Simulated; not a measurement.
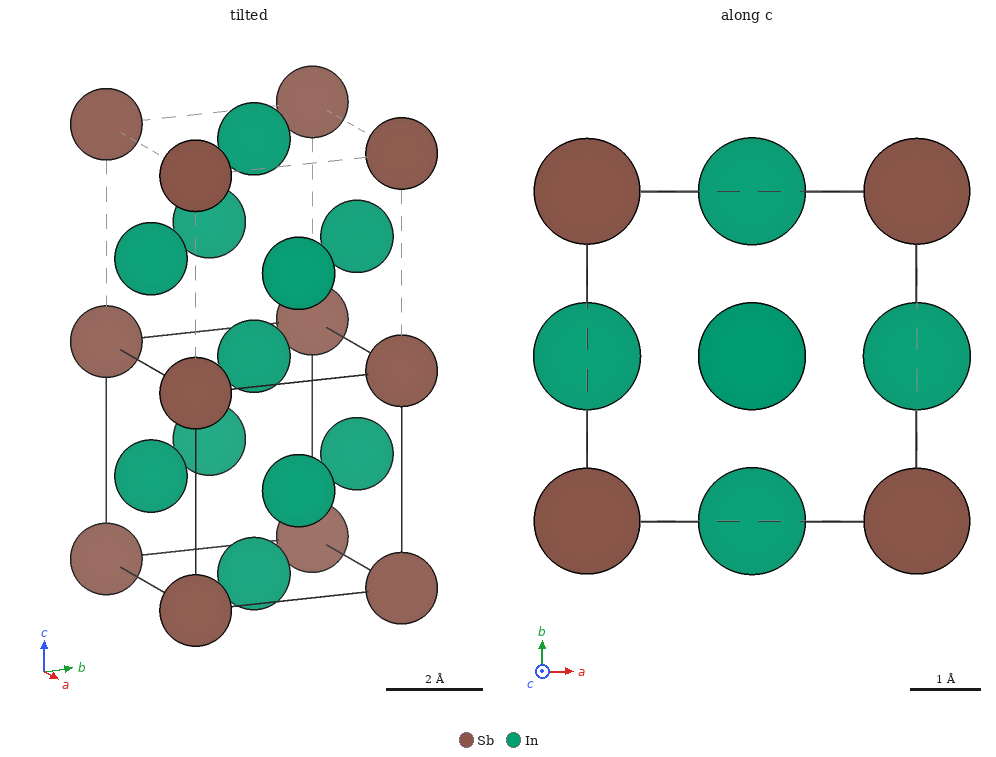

The crystal in a spheres-only representation, seen slightly off an axis and along the c axis. The structure is repeated 1×1×2 times; solid lines mark one conventional unit cell.

Notes on the structure:

Formula: In$_{3}$Sb. The symmetry is that of Pm-3m (No. 221), on a primitive cubic lattice. In terms of structure types, this is Cu₃Au (L1₂) type. It has 4 atoms to the cell (3 In, 1 Sb). The coordination shell of Sb holds twelve In in a cuboctahedral arrangement at about 3.3 Å. Each In atom has eight In and four Sb in a cuboctahedral arrangement (about 3.3 Å to In, 3.3 Å to Sb) around it.

Starting structure: a structure as deposited in the Crystallography Open Database, with elements exchanged, so it need not be a known form of the compound. What is shown is the relaxed result from the program, DFT PBEsol, scalar-relativistic, plane waves, PAW.

Run time: the PBEsol cell relaxation behind this (4 atoms in its input) took 25 s of wall time on one thread of Arm Neoverse V1, with a peak memory of 0.45 GiB. The host was shared, and the program was a development build.
